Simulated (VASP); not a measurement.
# Cu2O (Cuprite) under strain, part 4 of 4

Aim: follow the gap and pressure of Cu2O (Cuprite) through compression, expansion and shear. All runs use PBEsol. Left out of this account: 1 further run (fields: a reference on another mesh). The start is a cell from a database of measured crystal structures.

VASP 6.6.1; PBEsol; plane waves and PAW (Cu, O).

So far, least gap on mesh and path (eV): step 2 (bands, cell as listed) 0.490; step 3 (cell volume +4.0 %) 0.405; step 4 (cell volume +8.0 %) 0.330; step 5 (bands, sheared, principal strains -2.9, +0.8, +2.2 %) 0.437; step 6 (cell volume -4.0 %) 0.587.

### Step 7. Bands, volume times 0.92

The cell is scaled evenly once more. A prediction first. A parabola through the 4 pressures of evenly scaled cells so far, P = -3.07 -115.7 t +269 t² GPa with t = ln(V/V₁) and V₁ the volume at scale 1, gives 8.45 GPa at t = -0.0834. A straight line through the gaps, 0.494 -2.18 t eV, gives 0.68 eV.

File INCAR:

```
SYSTEM = Cu2O
PREC = Accurate
ENCUT = 520
EDIFF = 1E-06
NELM = 100
ISMEAR = -1
SIGMA = 0.05
LREAL = .FALSE.
ALGO = Normal
GGA = PS
NBANDS = 44
LASPH = .TRUE.
LORBIT = 11
LWAVE = .FALSE.
LCHARG = .FALSE.
KPAR = 4
```

File POSCAR:

```
Cu2O
1.0
    4.1514954047      0.0000000000      0.0000000000
    0.0000000000      4.1514954047      0.0000000000
    0.0000000000      0.0000000000      4.1514954047
Cu O
4 2
Direct
    0.2500000000      0.2500000000      0.2500000000
    0.2500000000      0.7500000000      0.7500000000
    0.7500000000      0.7500000000      0.2500000000
    0.7500000000      0.2500000000      0.7500000000
    0.0000000000      0.0000000000      0.0000000000
    0.5000000000      0.5000000000      0.5000000000
```

File KPOINTS:

```
Automatic mesh
0
Gamma
6 6 6
0 0 0
```

File KPOINTS_OPT:

```
Line mode
16
Line-mode
Reciprocal
  0.00000000   0.00000000   0.00000000 GAMMA
  0.00000000   0.50000000   0.00000000 X

  0.00000000   0.50000000   0.00000000 X
  0.50000000   0.50000000   0.00000000 M

  0.50000000   0.50000000   0.00000000 M
  0.00000000   0.00000000   0.00000000 GAMMA

  0.00000000   0.00000000   0.00000000 GAMMA
  0.50000000   0.50000000   0.50000000 R

  0.50000000   0.50000000   0.50000000 R
  0.00000000   0.50000000   0.00000000 X

  0.50000000   0.50000000   0.00000000 M
  0.50000000   0.50000000   0.50000000 R
```

The projector-augmented-wave data sets are Cu and O (PBE family, release 64).

The run is started by

```
$ mpirun -np 4 vasp_std
```

Output:

```text
[... set-up lines as in an earlier step ...]
 entering main loop
       N       E                     dE             d eps       ncg     rms          rms(c)
DAV:   1     0.563289498604E+03    0.56329E+03   -0.23486E+04  1792   0.205E+03
DAV:   2     0.654240345737E+02   -0.49787E+03   -0.45790E+03  1760   0.420E+02
DAV:   3    -0.305872900920E+02   -0.96011E+02   -0.89351E+02  1832   0.194E+02
DAV:   4    -0.362856056852E+02   -0.56983E+01   -0.56153E+01  2408   0.576E+01
DAV:   5    -0.363531003346E+02   -0.67495E-01   -0.67446E-01  2352   0.692E+00    0.197E+01
DAV:   6    -0.335382819188E+02    0.28148E+01   -0.42349E+01  2272   0.124E+02    0.129E+01
DAV:   7    -0.298769789448E+02    0.36613E+01   -0.12515E+01  2392   0.775E+01    0.277E+00
DAV:   8    -0.298870875711E+02   -0.10109E-01   -0.76665E-01  2312   0.531E+00    0.164E+00
DAV:   9    -0.298560015257E+02    0.31086E-01   -0.41219E-02  2156   0.239E+00    0.421E-01
DAV:  10    -0.298532884856E+02    0.27130E-02   -0.12430E-02  2432   0.156E+00    0.134E-01
DAV:  11    -0.298531684859E+02    0.12000E-03   -0.12641E-03  2592   0.453E-01    0.538E-02
DAV:  12    -0.298531220379E+02    0.46448E-04   -0.19008E-04  2428   0.147E-01    0.107E-02
DAV:  13    -0.298531229050E+02   -0.86701E-06   -0.29869E-05  2428   0.591E-02    0.456E-03
DAV:  14    -0.298531228201E+02    0.84900E-07   -0.25455E-06  1412   0.230E-02
   1 F= -.29853123E+02 E0= -.29853113E+02  d E =-.196031E-04
 Start KPOINTS_OPT (optional k-point list driver)
k-point batch [1-20\96]
       N       E                     dE             ncg
DAV:   1     0.126066443682E+05   -0.26318E+04     1812
DAV:   2     0.309188011122E+04   -0.95148E+04     1760
DAV:   3     0.122667891358E+04   -0.18652E+04     1828
DAV:   4     0.111372398140E+04   -0.11295E+03     2288
DAV:   5     0.111203716426E+04   -0.16868E+01     2124
DAV:   6     0.111199840007E+04   -0.38764E-01     2296
DAV:   7     0.111199708177E+04   -0.13183E-02     2136
DAV:   8     0.111199701489E+04   -0.66880E-04     2136
DAV:   9     0.111199701176E+04   -0.31232E-05     1576
DAV:  10     0.111199701142E+04   -0.33875E-06     1340
[...]
k-point batch [81-96\96]
       N       E                     dE             ncg
DAV:   1     0.149219062242E+05   -0.21305E+05     1420
DAV:   2     0.724566914383E+04   -0.76762E+04     1408
DAV:   3     0.580266818242E+04   -0.14430E+04     1488
DAV:   4     0.572445291606E+04   -0.78215E+02     1784
DAV:   5     0.572331739793E+04   -0.11355E+01     1700
DAV:   6     0.572329250250E+04   -0.24895E-01     1728
DAV:   7     0.572329164891E+04   -0.85359E-03     1728
DAV:   8     0.572329160631E+04   -0.42596E-04     1580
DAV:   9     0.572329160405E+04   -0.22612E-05     1296
DAV:  10     0.572329160380E+04   -0.24982E-06      976
```

It took 37 s on 4 MPI ranks of Intel Xeon Platinum 8259CL at 2.50GHz (Skylake/Cascade Lake), shared host; peak memory 0.92 GiB; 2.4 min of CPU time.

From OUTCAR (step 7):

```text
   ENCUT  =  520.0 eV  38.22 Ry    6.18 a.u.   7.72  7.72  7.72*2*pi/ulx,y,z

   NELECT =      56.0000    total number of electrons

 E-fermi :   5.9076

 k-point     1 :       0.0000    0.0000    0.0000
  band No.  band energies     occupation
    ...
     24       3.7559      2.00000
     25       3.7559      2.00000
     26       5.5153      1.99922
     27       5.5153      1.99922
     28       5.5153      1.99922
     29       6.2119      0.00454
     30       6.4178      0.00007
     31       6.4178      0.00007
     32      13.8887      0.00000
     33      13.8887      0.00000
    ...

  Total        3.8796731      3.8796731      3.8796731      0.0000000      0.0000000      0.0000000
  in kB       86.8744438     86.8744438     86.8744438      0.0000000      0.0000000      0.0000000
  external PRESSURE =      86.8744438 kB  Pullay stress =       0.0000000 kB

 POSITION                                       TOTAL-FORCE (eV/Angst)
 -----------------------------------------------------------------------------------
      1.03787      1.03787      1.03787        -0.000000     -0.000000     -0.000000
      1.03787      3.11362      3.11362        -0.000000      0.000000     -0.000000
      3.11362      3.11362      1.03787         0.000000     -0.000000     -0.000000
      3.11362      1.03787      3.11362        -0.000000      0.000000      0.000000
      0.00000      0.00000      0.00000         0.000000      0.000000      0.000000
      2.07575      2.07575      2.07575         0.000000      0.000000      0.000000
 -----------------------------------------------------------------------------------
    total drift:                               -0.000000      0.000000      0.000000

  FREE ENERGIE OF THE ION-ELECTRON SYSTEM (eV)
  ---------------------------------------------------
  free  energy   TOTEN  =       -29.8531228201 eV

  energy  without entropy=      -29.8531032170  energy(sigma->0) =      -29.85311302

[... 5 parts as in an earlier step ...]

[... 11 further parts left out ...]
```

This step gave:

| Quantity | Value |
| --- | --- |
| free energy (TOTEN) | -29.85 eV |
| Fermi energy | 5.908 eV |
| pressure | 8.687 GPa |
| least gap on mesh and path | 0.6963 eV |
| least direct gap on mesh and path | 0.6966 eV |

Electronic bands along the path, in eV, zero at the valence-band top; v1 is the highest filled band, c1 the lowest empty one:

| point | v4 | v3 | v2 | v1 | c1 | c2 | c3 | c4 |
| --- | --- | --- | --- | --- | --- | --- | --- | --- |
| Γ | -1.76 | 0.00 | 0.00 | 0.00 | 0.70 | 0.90 | 0.90 | 8.37 |
| X | -1.34 | -1.34 | -0.45 | -0.45 | 2.43 | 2.43 | 4.15 | 4.15 |
| M | -1.35 | -1.35 | -0.74 | -0.74 | 1.91 | 1.91 | 3.98 | 3.98 |
| Γ | -1.76 | 0.00 | 0.00 | 0.00 | 0.70 | 0.90 | 0.90 | 8.37 |
| R | -1.09 | -0.64 | -0.64 | -0.64 | 2.28 | 2.28 | 2.28 | 5.14 |
| X | -1.34 | -1.34 | -0.45 | -0.45 | 2.43 | 2.43 | 4.15 | 4.15 |
| jump to M | -1.35 | -1.35 | -0.74 | -0.74 | 1.91 | 1.91 | 3.98 | 3.98 |
| R | -1.09 | -0.64 | -0.64 | -0.64 | 2.28 | 2.28 | 2.28 | 5.14 |

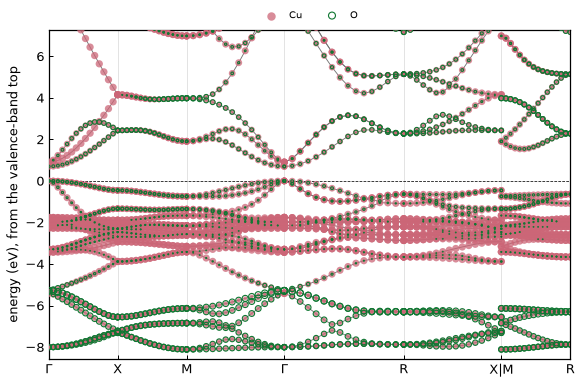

Electronic bands along the path; dots are coloured as in the legend, and their area grows with the weight.

The gap is 0.70 eV, direct at Γ. That is +0.21 eV from the cell as listed. The pressure is 8.69 GPa. The parabola predicted 8.45 GPa, -0.24 GPa off. The line predicted a gap of 0.68 eV, -0.02 eV off.

### Step 8. Bands, atoms displaced by up to 0.16 Å

The atoms are moved off their sites at random, as a crude picture of disorder.

INCAR is that of step 7.

File POSCAR:

```
Cu2O
1.0
    4.2685000000      0.0000000000      0.0000000000
    0.0000000000      4.2685000000      0.0000000000
    0.0000000000      0.0000000000      4.2685000000
Cu O
4 2
Direct
    0.2481880000      0.2550580000      0.2505890000
    0.2414130000      0.7286780000      0.7519900000
    0.7611460000      0.7678350000      0.2457650000
    0.7483610000      0.2574660000      0.7339220000
    0.0083380000     -0.0187900000     -0.0184710000
    0.5004590000      0.5246940000      0.4728710000
```

KPOINTS is that of step 7.

KPOINTS_OPT is that of step 7.

The run is started by

```
$ mpirun -np 4 vasp_std
```

Output:

```text
[... set-up lines as in an earlier step ...]
 entering main loop
       N       E                     dE             d eps       ncg     rms          rms(c)
DAV:   1     0.554215066173E+03    0.55422E+03   -0.23444E+04  9972   0.198E+03
DAV:   2     0.633232379792E+02   -0.49089E+03   -0.45199E+03  9856   0.411E+02
DAV:   3    -0.303526994525E+02   -0.93676E+02   -0.87037E+02 10500   0.190E+02
DAV:   4    -0.359764992232E+02   -0.56238E+01   -0.55432E+01 13660   0.564E+01
DAV:   5    -0.360452399543E+02   -0.68741E-01   -0.68699E-01 12724   0.676E+00    0.193E+01
DAV:   6    -0.337432472227E+02    0.23020E+01   -0.43808E+01 12764   0.124E+02    0.136E+01
DAV:   7    -0.297207081037E+02    0.40225E+01   -0.12774E+01 13036   0.838E+01    0.296E+00
DAV:   8    -0.297652064759E+02   -0.44498E-01   -0.13352E+00 14776   0.151E+01    0.170E+00
DAV:   9    -0.297527827593E+02    0.12424E-01   -0.24416E-01 13240   0.169E+01    0.143E+00
DAV:  10    -0.297274689000E+02    0.25314E-01   -0.74549E-02 14132   0.918E+00    0.331E-01
DAV:  11    -0.297268944013E+02    0.57450E-03   -0.15290E-02 15304   0.168E+00    0.160E-01
DAV:  12    -0.297268894996E+02    0.49018E-05   -0.21210E-03 14228   0.929E-01    0.987E-02
DAV:  13    -0.297268145214E+02    0.74978E-04   -0.56236E-04 15584   0.528E-01    0.477E-02
DAV:  14    -0.297268102488E+02    0.42726E-05   -0.48876E-04 13084   0.337E-01    0.349E-02
DAV:  15    -0.297267936337E+02    0.16615E-04   -0.71426E-05 12776   0.127E-01    0.131E-02
DAV:  16    -0.297267911656E+02    0.24680E-05   -0.81782E-06 12896   0.510E-02    0.440E-03
DAV:  17    -0.297267910630E+02    0.10264E-06   -0.20058E-06  6940   0.271E-02
   1 F= -.29726791E+02 E0= -.29726711E+02  d E =-.159839E-03
 Start KPOINTS_OPT (optional k-point list driver)
k-point batch [1-96\96]
       N       E                     dE             ncg
DAV:   1     0.588838058545E+05   -0.68371E+05     8532
DAV:   2     0.134371294556E+05   -0.45447E+05     8456
DAV:   3     0.483173178032E+04   -0.86054E+04     9044
DAV:   4     0.432795242863E+04   -0.50378E+03    11012
DAV:   5     0.432047930936E+04   -0.74731E+01    10236
DAV:   6     0.432030166683E+04   -0.17764E+00    10584
DAV:   7     0.432029526493E+04   -0.64019E-02    10468
DAV:   8     0.432029494441E+04   -0.32052E-03     9412
DAV:   9     0.432029492701E+04   -0.17403E-04     7612
DAV:  10     0.432029492511E+04   -0.18948E-05     5680
DAV:  11     0.432029492446E+04   -0.65540E-06     5372
```

The job ended after 95 s (4 MPI ranks; peak memory 2.2 GiB).

Parts of OUTCAR (step 8):

```text
   NELECT =      56.0000    total number of electrons

 E-fermi :   4.7940

 k-point     1 :       0.0000    0.0000    0.0000
  band No.  band energies     occupation
    ...
     24       2.9871      2.00000
     25       3.0141      2.00000
     26       4.4861      1.99578
     27       4.5094      1.99328
     28       4.5137      1.99267
     29       4.9749      0.05227
     30       5.7817      0.00000
     31       5.7939      0.00000
     32      12.0526      0.00000
     33      12.3623      0.00000
    ...

  Total       -1.0134555     -1.3278575     -1.1764236      0.4043759      0.4751882     -2.6121295
  in kB      -20.8780247    -27.3549680    -24.2353033      8.3304795      9.7892724    -53.8120360
  external PRESSURE =     -24.1560987 kB  Pullay stress =       0.0000000 kB

 POSITION                                       TOTAL-FORCE (eV/Angst)
 -----------------------------------------------------------------------------------
      1.05939      1.08872      1.06964        -0.350404     -0.463051     -0.660105
      1.03047      3.11036      3.20987         0.722896     -0.476589     -0.829461
      3.24895      3.27750      1.04905        -0.165801     -0.158558     -0.003039
      3.19438      1.09899      3.13275         0.193296     -0.121305     -0.028654
      0.03559      4.18829      4.18966        -0.404281      1.998993      0.552208
      2.13621      2.23966      2.01845         0.004293     -0.779490      0.969050
 -----------------------------------------------------------------------------------
    total drift:                                0.001989     -0.001687     -0.000716

  FREE ENERGIE OF THE ION-ELECTRON SYSTEM (eV)
  ---------------------------------------------------
  free  energy   TOTEN  =       -29.7267910630 eV

  energy  without entropy=      -29.7266312237  energy(sigma->0) =      -29.72671114

[... 5 parts as in an earlier step ...]

[... 12 further parts left out ...]
```

This step gave:

```
SCF cycles                        : 17
irreducible k-points              : 112
symmetry operations               : 1
free energy (TOTEN)               : -29.73 eV
energy at zero smearing           : -29.73 eV
Fermi energy                      : 4.794 eV
pressure                          : -2.416 GPa
least gap on mesh and path        : 0.4515 eV
least direct gap on mesh and path : 0.4612 eV
valence top at k                  : 0.03333, 0.03333, 0
```

Electronic bands along the path, in eV, zero at the valence-band top; v1 is the highest filled band, c1 the lowest empty one:

| point | v4 | v3 | v2 | v1 | c1 | c2 | c3 | c4 |
| --- | --- | --- | --- | --- | --- | --- | --- | --- |
| Γ | -1.51 | -0.04 | -0.01 | -0.01 | 0.45 | 1.26 | 1.27 | 7.53 |
| X | -1.20 | -0.95 | -0.49 | -0.34 | 2.02 | 2.39 | 4.12 | 4.29 |
| M | -1.23 | -1.04 | -0.65 | -0.62 | 1.75 | 1.89 | 3.83 | 3.87 |
| Γ | -1.51 | -0.04 | -0.01 | -0.01 | 0.45 | 1.26 | 1.27 | 7.53 |
| R | -1.01 | -0.62 | -0.60 | -0.52 | 2.12 | 2.44 | 2.86 | 4.26 |
| X | -1.20 | -0.95 | -0.49 | -0.34 | 2.02 | 2.39 | 4.12 | 4.29 |
| jump to M | -1.23 | -1.04 | -0.65 | -0.62 | 1.75 | 1.89 | 3.83 | 3.87 |
| R | -1.01 | -0.62 | -0.60 | -0.52 | 2.12 | 2.44 | 2.86 | 4.26 |

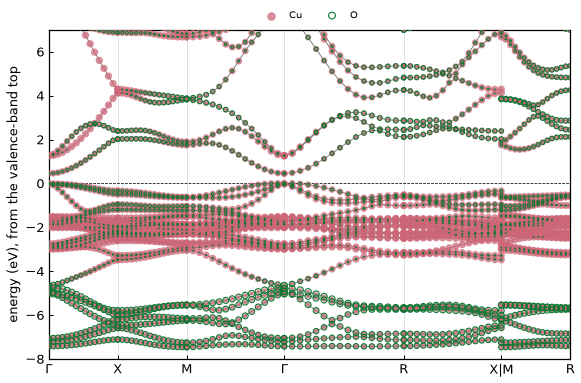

Electronic bands along the path; dots are coloured as in the legend, and their area grows with the weight.

Force by atom:

| atom | x (eV/Å) | y (eV/Å) | z (eV/Å) | size |
| --- | --- | --- | --- | --- |
| Cu1 | -0.35 | -0.46 | -0.66 | 0.88 |
| Cu2 | 0.72 | -0.48 | -0.83 | 1.20 |
| Cu3 | -0.17 | -0.16 | 0.00 | 0.23 |
| Cu4 | 0.19 | -0.12 | -0.03 | 0.23 |
| O5 | -0.40 | 2.00 | 0.55 | 2.11 |
| O6 | 0.00 | -0.78 | 0.97 | 1.24 |

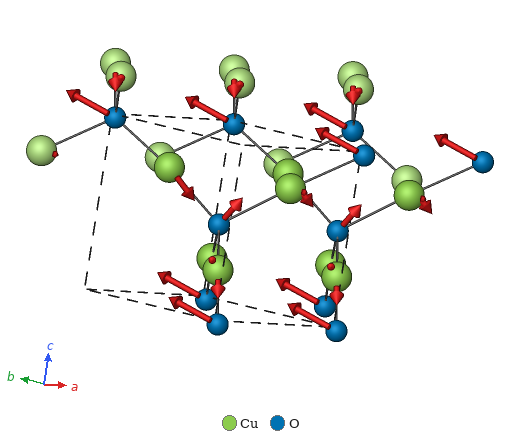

Force as arrows, the longest 2.11 eV/Å. 2×1×1 cells are drawn. Some periodic images of atoms are drawn too.

The gap is 0.45 eV, indirect. The direct gap lies only 0.010 eV higher. That is -0.04 eV from the cell as listed. The pressure is -2.42 GPa, and the symmetry operations fall from 48 to 1.

### Step 9. Side by side

| cell | mesh | pressure (GPa) | gap (eV) | direct gap (eV) |
| --- | --- | --- | --- | --- |
| cell as listed | 6×6×6 | -3.08 | 0.490 | 0.490 |
| volume times 1.04 | 6×6×6 | -7.18 | 0.405 | 0.405 |
| volume times 1.08 | 6×6×6 | -10.39 | 0.330 | 0.330 |
| sheared, principal strains -2.9, +0.8, +2.2 % | 6×6×6 | -3.12 | 0.437 | 0.437 |
| volume times 0.96 | 6×6×6 | 2.11 | 0.587 | 0.587 |
| volume times 0.92 | 6×6×6 | 8.69 | 0.696 | 0.697 |
| atoms displaced by up to 0.16 Å | 6×6×6 | -2.42 | 0.452 | 0.461 |

### Step 10. Results

* gap, cell as listed: 0.490 eV
* gap, volume times 1.04: 0.405 eV
* gap, volume times 1.08: 0.330 eV
* gap, sheared, principal strains -2.9, +0.8, +2.2 %: 0.437 eV
* gap, volume times 0.96: 0.587 eV
* gap, volume times 0.92: 0.696 eV
* gap, atoms displaced by up to 0.16 Å: 0.452 eV
* bulk modulus at the listed volume, shape and positions held: 117 GPa
* volume deformation potential of the gap: -2.27 eV

What this shows: At the listed volume the gap of Cu2O (Cuprite) changes by -2.27 eV per unit of ln V, its volume deformation potential under even scaling; divided by the bulk modulus that is +19 meV/GPa. The slope of pressure against ln V at the listed volume gives a bulk modulus of 117 GPa at fixed shape and positions. With sheared, principal strains -2.9, +0.8, +2.2 %, the least gap on mesh and path moves by -0.05 eV. With atoms displaced by up to 0.16 Å, the least gap on mesh and path moves by -0.04 eV. Semilocal functionals usually underestimate gaps.

[Lines on the potential files, build, host, timing and source positions are cut from VASP's logs without a mark.]

[Logs are printed without paths, hosts, clocks, repeated set-up lines and the standing remarks that a program may print on its own settings, such as how far it seeks lower states.]

[Hosts, paths, dates, database ids (printed as entryN), source tags and the programs' standing remarks are cut or masked in the printed files.]

[A measured line is paired with the nearest computed mode of its activity, which favours agreement.]

[In band tables of VASP the shares of atoms and orbitals are scaled to a sum of 1 inside the atoms' spheres.]
